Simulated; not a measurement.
**Molecular dynamics, with input and output: C$_{11}$H$_{23}$HfN$_{3}$ (part 1 of 3)**

The run: molecular dynamics of C$_{11}$H$_{23}$HfN$_{3}$ (HfCp(NMe2)3). Method and program: RKS revPBE/def2-SVP.

The geometry comes from this level: PBE-D4/def2-SVP.

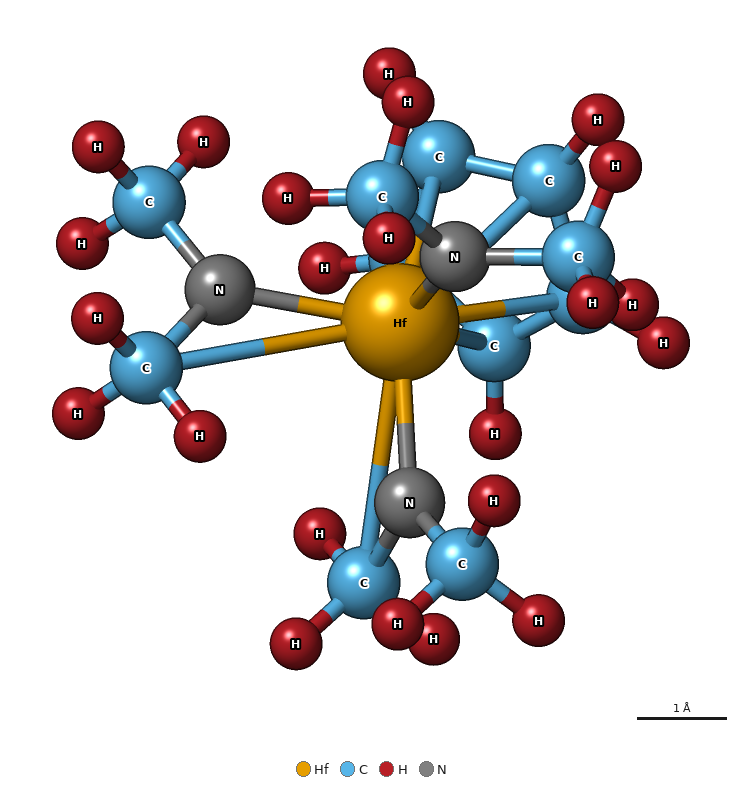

**Figure 1.** The starting structure (ball-and-stick view, seen at a tilt). Sticks mark near contacts. Bond lengths as drawn: C–C 1.42 to 1.43 Å, C–H 1.10 to 1.12 Å, C–Hf 2.56 to 3.06 Å, C–N 1.45 to 1.46 Å and Hf–N 2.07 to 2.08 Å.

The input:
```yaml
crystal:
  periodic: [false, false, false]
  atoms:
    - {symbol: Hf, position_ang: [-0.025490, 0.006233, 0.296140]}
    - {symbol: C, position_ang: [-1.242484, -0.088116, 2.542273]}
    - {symbol: C, position_ang: [-0.561165, 1.164958, 2.545603]}
    - {symbol: C, position_ang: [0.838744, 0.901580, 2.587222]}
    - {symbol: C, position_ang: [1.024262, -0.514880, 2.616327]}
    - {symbol: C, position_ang: [-0.261513, -1.126584, 2.591251]}
    - {symbol: H, position_ang: [-2.330532, -0.236371, 2.520716]}
    - {symbol: H, position_ang: [-1.029439, 2.156836, 2.519825]}
    - {symbol: H, position_ang: [1.630658, 1.661383, 2.604717]}
    - {symbol: H, position_ang: [1.987795, -1.039302, 2.652455]}
    - {symbol: H, position_ang: [-0.468842, -2.203868, 2.612890]}
    - {symbol: N, position_ang: [1.892958, -0.009400, -0.499797]}
    - {symbol: C, position_ang: [2.047433, -0.545143, -1.846108]}
    - {symbol: C, position_ang: [3.173359, 0.404992, 0.035171]}
    - {symbol: H, position_ang: [2.456685, 0.220064, -2.552197]}
    - {symbol: H, position_ang: [1.073596, -0.889362, -2.250076]}
    - {symbol: H, position_ang: [2.751961, -1.414150, -1.872511]}
    - {symbol: H, position_ang: [3.075588, 0.820267, 1.055758]}
    - {symbol: H, position_ang: [3.902644, -0.443126, 0.081516]}
    - {symbol: H, position_ang: [3.650399, 1.194066, -0.598105]}
    - {symbol: N, position_ang: [-0.927816, 1.609710, -0.648066]}
    - {symbol: C, position_ang: [-2.280991, 2.008177, -0.318171]}
    - {symbol: C, position_ang: [-0.300918, 2.521591, -1.584477]}
    - {symbol: H, position_ang: [-2.329395, 3.022622, 0.154166]}
    - {symbol: H, position_ang: [-2.753975, 1.291429, 0.387479]}
    - {symbol: H, position_ang: [-2.936668, 2.044745, -1.223686]}
    - {symbol: H, position_ang: [0.725899, 2.185385, -1.830006]}
    - {symbol: H, position_ang: [-0.876257, 2.593627, -2.541022]}
    - {symbol: H, position_ang: [-0.228799, 3.562488, -1.178474]}
    - {symbol: N, position_ang: [-0.942547, -1.598677, -0.645323]}
    - {symbol: C, position_ang: [-0.462720, -2.940629, -0.383200]}
    - {symbol: C, position_ang: [-2.087356, -1.586021, -1.532011]}
    - {symbol: H, position_ang: [-1.222618, -3.583836, 0.130821]}
    - {symbol: H, position_ang: [0.445007, -2.924732, 0.259181]}
    - {symbol: H, position_ang: [-0.177605, -3.472061, -1.325859]}
    - {symbol: H, position_ang: [-2.412504, -0.546538, -1.735978]}
    - {symbol: H, position_ang: [-1.854388, -2.064441, -2.517280]}
    - {symbol: H, position_ang: [-2.962985, -2.142946, -1.111154]}
basis:
  gaussian: {orbitals: def2-SVP}
hamiltonian: {xc: {name: revPBE}}
md: {timestep: 0.5 fs, n_steps: 15, ensemble: nvt_nose_hoover, temperature: 700, initial_velocities: maxwell_boltzmann, seed: 262}
scf: {omitted_lower_state_checks: [starts]}
```

Hardware: 2 CPU threads, shared host.

Launched with:
```bash
dft run in.yaml --threads 2 --pin off --events-out ev --progress --plain --max-ram 22528MiB --backend cuda --devices 0, --max-vram 18GiB
```

The program's output:
```
Functional definition: revPBE
  name "revPBE"
  cite "Zhang & Yang, Phys. Rev. Lett. 80, 890 (1998) doi:10.1103/PhysRevLett.80.890"
  cite "Perdew, Burke & Ernzerhof, Phys. Rev. Lett. 77, 3865 (1996) doi:10.1103/PhysRevLett.77.3865"
  parameter kappa = 1.245
  parameter beta = 0.06672455060314922
  exchange = pbe_x(kappa = kappa, mu = beta*pi^2/3)
  correlation = pbe_c(beta = beta)
these checks for a lower state are left out or cut short: starts
3902 factors; their error is unknown
mean field evaluation 1: about -17507.8572 eV, gradient 1.2e2 eV
mean field evaluation 2: about -17336.4824 eV, gradient 2.8e2 eV
mean field evaluation 4: about -17544.7968 eV, gradient 2.6e1 eV
mean field evaluation 8: about -17546.4091 eV, gradient 5.8e-1 eV
mean field evaluation 16: about -17546.1692 eV, gradient 6.7e-3 eV
mean field -17546.16914687 eV, -644.8098229268 hartree, gradient 1.1e-5 eV, S^2 0.000000; 0 other end points of the search recorded, 0 dependent functions left out
the calculation of the forces begins
reference -17546.16923729 eV, -644.8098262496 hartree; 61, 61 occupied and 282, 282 virtual orbitals, 3902 factors
md step     0: t =     0.00 fs  T =   700.0 K  F+E_penalty+E_count = -17546.16914687 eV  E_kin = 3.257352 eV  conserved = -17542.91179490 eV  (36 SCF iters)
these checks for a lower state are left out or cut short: starts, cluster_reference, orbital_swaps, neighbouring_geometries, increment
3902 factors; their error is unknown
mean field evaluation 32: about -17546.0994 eV, gradient 2.1e-5 eV
mean field -17546.09937121 eV, -644.8072587188 hartree, gradient 2.1e-5 eV, S^2 0.000000; 0 other end points of the search recorded, 0 dependent functions left out
[... from here on the field's lines of each further geometry are left out, up to the last ...]
md step     1: t =     0.50 fs  T =   685.2 K  F+E_penalty+E_count = -17546.09937121 eV  E_kin = 3.188541 eV  conserved = -17542.91083097 eV  (33 SCF iters)
md step     2: t =     1.00 fs  T =   643.3 K  F+E_penalty+E_count = -17545.90147940 eV  E_kin = 2.993372 eV  conserved = -17542.90811250 eV  (33 SCF iters)
md step     3: t =     1.50 fs  T =   583.2 K  F+E_penalty+E_count = -17545.61814697 eV  E_kin = 2.713760 eV  conserved = -17542.90440758 eV  (33 SCF iters)
md step     4: t =     2.00 fs  T =   517.1 K  F+E_penalty+E_count = -17545.30713315 eV  E_kin = 2.406242 eV  conserved = -17542.90094758 eV  (33 SCF iters)
md step     5: t =     2.50 fs  T =   456.3 K  F+E_penalty+E_count = -17545.02227841 eV  E_kin = 2.123483 eV  conserved = -17542.89891286 eV  (33 SCF iters)
md step     6: t =     3.00 fs  T =   407.7 K  F+E_penalty+E_count = -17544.79581412 eV  E_kin = 1.897363 eV  conserved = -17542.89865633 eV  (33 SCF iters)
md step     7: t =     3.50 fs  T =   372.5 K  F+E_penalty+E_count = -17544.63275886 eV  E_kin = 1.733507 eV  conserved = -17542.89957501 eV  (33 SCF iters)
md step     8: t =     4.00 fs  T =   347.9 K  F+E_penalty+E_count = -17544.51926796 eV  E_kin = 1.618946 eV  conserved = -17542.90079350 eV  (33 SCF iters)
md step     9: t =     4.50 fs  T =   329.7 K  F+E_penalty+E_count = -17544.43560455 eV  E_kin = 1.534444 eV  conserved = -17542.90181062 eV  (33 SCF iters)
md step    10: t =     5.00 fs  T =   314.3 K  F+E_penalty+E_count = -17544.36441396 eV  E_kin = 1.462739 eV  conserved = -17542.90253484 eV  (34 SCF iters)
md step    11: t =     5.50 fs  T =   299.0 K  F+E_penalty+E_count = -17544.29312822 eV  E_kin = 1.391246 eV  conserved = -17542.90298051 eV  (34 SCF iters)
md step    12: t =     6.00 fs  T =   282.1 K  F+E_penalty+E_count = -17544.21444287 eV  E_kin = 1.312754 eV  conserved = -17542.90305199 eV  (34 SCF iters)
md step    13: t =     6.50 fs  T =   263.7 K  F+E_penalty+E_count = -17544.12796912 eV  E_kin = 1.227066 eV  conserved = -17542.90255342 eV  (34 SCF iters)
md step    14: t =     7.00 fs  T =   245.8 K  F+E_penalty+E_count = -17544.04297416 eV  E_kin = 1.143566 eV  conserved = -17542.90136399 eV  (34 SCF iters)
the calculation of the forces begins
reference -17543.97976615 eV, -644.7293646694 hartree; 61, 61 occupied and 282, 282 virtual orbitals, 3902 factors
these checks for a lower state are left out or cut short: starts
3902 factors; their error is unknown
mean field -17543.97967631 eV, -644.7293613679 hartree, gradient 1.9e-5 eV, S^2 0.000000; 0 other end points of the search recorded, 0 dependent functions left out
the calculation of the forces begins
reference -17543.97976615 eV, -644.7293646694 hartree; 61, 61 occupied and 282, 282 virtual orbitals, 3902 factors
md step    15: t =     7.50 fs  T =   232.6 K  F+E_penalty+E_count = -17543.97967631 eV  E_kin = 1.082307 eV  conserved = -17542.89964718 eV  (36 SCF iters)
```

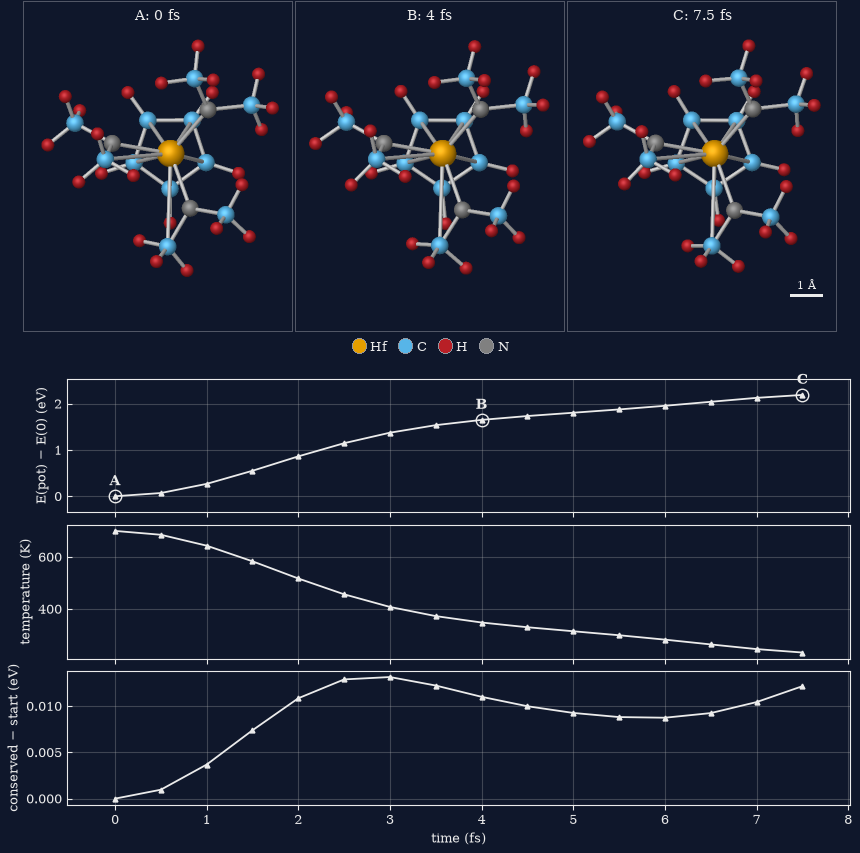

**Figure 2.** Frames of the molecular dynamics (ball-and-stick, seen on its broad side) above the curves, on which the letters mark them. The trajectory kept here has 16 frames over 7.5 fs. The temperature starts at 700 K, ranges from 233 to 700 K and averages 289 K over the second half. The potential energy ends 2.189 eV above its first value. The conserved quantity stays within 0.013 eV. After an unweighted best fit of the last frame on the first, the root-mean-square displacement is 0.15 Å, and H33 has moved furthest (0.35 Å).

```
Total energy: -17543.97976615 eV, -644.7293646694 hartree
Atom 0 at    -0.025135     0.002867     0.286530 Å, force    -0.383312    -0.379510    -0.234643 eV/Å
Atom 1 at    -1.307791    -0.072746     2.556694 Å, force     2.203509     0.453320     0.669137 eV/Å
Atom 2 at    -0.579437     1.157990     2.563211 Å, force     0.985408    -0.012509    -0.313955 eV/Å
Atom 3 at     0.843064     0.909577     2.525774 Å, force    -0.685146    -0.927320     0.191093 eV/Å
Atom 4 at     1.075597    -0.537867     2.608729 Å, force    -2.915391     1.820993    -0.274135 eV/Å
Atom 5 at    -0.259483    -1.104929     2.583348 Å, force    -0.285729     1.556574     0.434054 eV/Å
Atom 6 at    -2.365530    -0.115900     2.850610 Å, force    -0.052889    -0.517573    -0.509722 eV/Å
Atom 7 at    -0.960469     2.175873     2.551132 Å, force    -0.403910     0.318911    -0.023159 eV/Å
Atom 8 at     1.567898     1.710906     2.378046 Å, force     0.358356     0.089710     0.229183 eV/Å
Atom 9 at     2.020387    -1.016563     2.736911 Å, force     0.886290    -0.697445    -0.143293 eV/Å
Atom 10 at    -0.591069    -2.090841     2.741303 Å, force     0.028515    -1.986221     0.104829 eV/Å
Atom 11 at     1.916130    -0.004357    -0.488644 Å, force     0.915301     0.730977     1.470624 eV/Å
Atom 12 at     2.086982    -0.551610    -1.809614 Å, force    -0.143551     0.575181     0.079332 eV/Å
Atom 13 at     3.237708     0.440689     0.023241 Å, force     0.149534    -0.153936     2.519995 eV/Å
Atom 14 at     2.460457     0.288766    -2.415670 Å, force     0.526877    -0.274344    -0.874976 eV/Å
Atom 15 at     1.147292    -0.882138    -2.224601 Å, force    -1.091455    -0.055980    -0.433461 eV/Å
Atom 16 at     2.686346    -1.464543    -1.820631 Å, force     0.998182    -0.335608    -0.165515 eV/Å
Atom 17 at     3.305726     0.736858     1.196032 Å, force    -0.598396    -0.195382    -2.528635 eV/Å
Atom 18 at     4.001676    -0.342642    -0.001503 Å, force     0.116306    -1.393182     0.065641 eV/Å
Atom 19 at     3.864391     1.136455    -0.572229 Å, force    -0.838749     1.052668    -0.328581 eV/Å
Atom 20 at    -0.951205     1.640397    -0.622138 Å, force     1.307612    -0.486671     0.579256 eV/Å
Atom 21 at    -2.288343     2.046489    -0.328910 Å, force     0.043668    -1.425590     0.018042 eV/Å
Atom 22 at    -0.305660     2.539514    -1.491650 Å, force     0.113173     1.245782    -1.738998 eV/Å
Atom 23 at    -2.452186     3.066940     0.045682 Å, force     0.400053     0.522770     0.909335 eV/Å
Atom 24 at    -2.515482     1.213645     0.394909 Å, force    -1.662534     0.911183    -0.295211 eV/Å
Atom 25 at    -2.848430     2.119459    -1.288220 Å, force    -0.690267    -0.754124    -0.001218 eV/Å
Atom 26 at     0.727431     2.254844    -1.824390 Å, force    -0.164915     0.349339     0.743139 eV/Å
Atom 27 at    -0.846233     2.557389    -2.475530 Å, force    -0.177005     0.105265    -0.182530 eV/Å
Atom 28 at    -0.441464     3.610444    -1.127266 Å, force     0.775088    -0.386200    -0.141821 eV/Å
Atom 29 at    -0.966221    -1.663272    -0.637478 Å, force     0.622027     4.770272    -1.463192 eV/Å
Atom 30 at    -0.463327    -2.912769    -0.392819 Å, force    -1.881911    -2.644933     0.646834 eV/Å
Atom 31 at    -2.125732    -1.653735    -1.550106 Å, force    -0.153162     0.532280     1.959838 eV/Å
Atom 32 at    -1.422861    -3.407163    -0.083479 Å, force     0.393834    -1.420770     0.574024 eV/Å
Atom 33 at     0.279878    -3.060115     0.393629 Å, force     0.470176     0.295621     0.335013 eV/Å
Atom 34 at    -0.190147    -3.459113    -1.290291 Å, force     0.755998    -0.552509    -0.898559 eV/Å
Atom 35 at    -2.432078    -0.600131    -1.786016 Å, force    -0.081633    -0.470315     0.352542 eV/Å
Atom 36 at    -2.028377    -2.149820    -2.518121 Å, force     0.538854    -0.596270    -0.577625 eV/Å
Atom 37 at    -2.902689    -2.216335    -0.945201 Å, force    -0.378807     0.335543    -0.752679 eV/Å
Dipole moment:     0.052620     0.028691    -0.042549 e Å
Checks for a lower state left out: starts
```

Trajectory as extended XYZ (Å, eV, eV/Å), 16 frames, from step=0 to step=15:
```
38
Properties=species:S:1:pos:R:3:forces:R:3 step=0 time_fs=0.0 energy=-17546.16915 temperature=700.0
Hf   -0.0255    0.0062    0.2961    0.0048   0.0102   0.0628
C    -1.2425   -0.0881    2.5423   -0.1950  -0.0344   0.0826
C    -0.5612    1.1650    2.5456   -0.0661   0.1767   0.0685
C     0.8387    0.9016    2.5872    0.1171   0.1443   0.0760
C     1.0243   -0.5149    2.6163    0.1678  -0.0915   0.0867
C    -0.2615   -1.1266    2.5913   -0.0422  -0.1934   0.0795
H    -2.3305   -0.2364    2.5207   -0.0084  -0.0033   0.0137
H    -1.0294    2.1568    2.5198    0.0029   0.0014   0.0188
H     1.6307    1.6614    2.6047   -0.0050   0.0083   0.0158
H     1.9878   -1.0393    2.6525   -0.0007  -0.0065   0.0186
H    -0.4688   -2.2039    2.6129    0.0012   0.0016   0.0185
N     1.8930   -0.0094   -0.4998    0.0094  -0.0049   0.0198
C     2.0474   -0.5451   -1.8461    0.0349  -0.0778  -0.2080
C     3.1734    0.4050    0.0352    0.1937   0.0763   0.0764
H     2.4567    0.2201   -2.5522    0.0087  -0.0077  -0.0281
H     1.0736   -0.8894   -2.2501    0.0350   0.0024  -0.0266
H     2.7520   -1.4142   -1.8725    0.0078  -0.0177  -0.0204
H     3.0756    0.8203    1.0558    0.0371   0.0000  -0.0212
H     3.9026   -0.4431    0.0815    0.0304  -0.0042   0.0105
H     3.6504    1.1941   -0.5981    0.0268   0.0163   0.0014
N    -0.9278    1.6097   -0.6481    0.0072   0.0029  -0.0091
C    -2.2810    2.0082   -0.3182   -0.2155   0.0735   0.0339
C    -0.3009    2.5216   -1.5845    0.0964   0.1383  -0.1381
H    -2.3294    3.0226    0.1542   -0.0215   0.0161   0.0047
H    -2.7540    1.2914    0.3875   -0.0199   0.0275  -0.0172
H    -2.9367    2.0447   -1.2237   -0.0283   0.0131  -0.0004
H     0.7259    2.1854   -1.8300   -0.0144   0.0355  -0.0138
H    -0.8763    2.5936   -2.5410    0.0061   0.0131  -0.0298
H    -0.2288    3.5625   -1.1785    0.0084   0.0277  -0.0057
N    -0.9425   -1.5987   -0.6453   -0.0264  -0.0005  -0.0125
C    -0.4627   -2.9406   -0.3832    0.0657  -0.2173   0.0259
C    -2.0874   -1.5860   -1.5320   -0.1562   0.0036  -0.1231
H    -1.2226   -3.5838    0.1308    0.0018  -0.0235   0.0043
H     0.4450   -2.9247    0.2592   -0.0054  -0.0332  -0.0128
H    -0.1776   -3.4721   -1.3259    0.0097  -0.0292  -0.0012
H    -2.4125   -0.5465   -1.7360   -0.0202  -0.0327  -0.0205
H    -1.8544   -2.0644   -2.5173   -0.0183  -0.0028  -0.0245
H    -2.9630   -2.1429   -1.1112   -0.0293  -0.0083  -0.0055
38
Properties=species:S:1:pos:R:3:forces:R:3 step=1 time_fs=0.5 energy=-17546.09937 temperature=685.2
Hf   -0.0254    0.0060    0.2955   -0.0429  -0.0397   0.0204
C    -1.2473   -0.0875    2.5427   -0.1111   0.0358   0.1404
C    -0.5628    1.1637    2.5469   -0.0333   0.3439   0.0406
C     0.8389    0.9021    2.5831    0.1589   0.1711   0.0655
C     1.0273   -0.5168    2.6157    0.4227  -0.1093   0.0895
C    -0.2600   -1.1230    2.5902   -0.3226  -0.7919   0.1443
H    -2.3397   -0.2241    2.5469    0.0971  -0.0555  -0.0321
H    -1.0245    2.1631    2.5217    0.0313  -0.1303   0.0187
H     1.6291    1.6694    2.5874   -0.0829  -0.0957   0.0363
H     2.0027   -1.0419    2.6607   -0.3441   0.1436  -0.0226
H    -0.4865   -2.2128    2.6235    0.1746   0.5003  -0.0115
N     1.8937   -0.0095   -0.5000    0.1711   0.0772   0.1875
C     2.0506   -0.5447   -1.8425   -0.1032  -0.3051  -0.4439
C     3.1752    0.4099    0.0370    0.7864  -0.7274  -0.8835
H     2.4556    0.2364   -2.5414    0.0012  -0.2147   0.0033
H     1.0685   -0.8958   -2.2523    0.3173   0.1502   0.0933
H     2.7497   -1.4316   -1.8670   -0.1097   0.2838  -0.0451
H     3.0975    0.8010    1.0386   -0.1241   0.3989   0.8565
H     3.9289   -0.4459    0.0763   -0.4096   0.3295  -0.0139
H     3.6771    1.1882   -0.5986   -0.1629  -0.0050   0.0542
N    -0.9301    1.6119   -0.6466    0.1137  -0.0105   0.0322
C    -2.2814    2.0096   -0.3186   -0.1423   0.4715  -0.0606
C    -0.3005    2.5224   -1.5767   -0.1325   0.0951  -0.4059
H    -2.3426    3.0425    0.1463    0.0475  -0.3679  -0.0613
H    -2.7199    1.2803    0.3877   -0.2927   0.0357   0.0506
H    -2.9279    2.0581   -1.2355   -0.0337  -0.1070   0.1499
H     0.7190    2.1884   -1.8342    0.1532   0.0285   0.0342
H    -0.8736    2.5910   -2.5387    0.0112   0.0070   0.0323
H    -0.2498    3.5609   -1.1771    0.1021   0.1708   0.0613
N    -0.9445   -1.6058   -0.6439    0.0672   0.4527  -0.1645
C    -0.4616   -2.9349   -0.3839   -0.1173  -0.9117  -0.0307
C    -2.0905   -1.5895   -1.5329    0.0799  -0.2693  -0.2861
H    -1.2568   -3.5703    0.1205    0.3852   0.0736  -0.1457
H     0.4428   -2.9368    0.2763   -0.2044   0.0023  -0.1682
H    -0.1772   -3.4796   -1.3402   -0.0678   0.1892   0.4151
H    -2.4105   -0.5541   -1.7412   -0.0817   0.0950  -0.0033
H    -1.8667   -2.0738   -2.5315   -0.0436   0.1115   0.3071
H    -2.9520   -2.1485   -1.0948   -0.1582  -0.0265  -0.0544
```

The run behind this (38 atoms in its input) took 64 s on one NVIDIA H100 GPU, with 2 threads of AMD EPYC 7R13. The machine and GPU were shared, and the program was a development build.
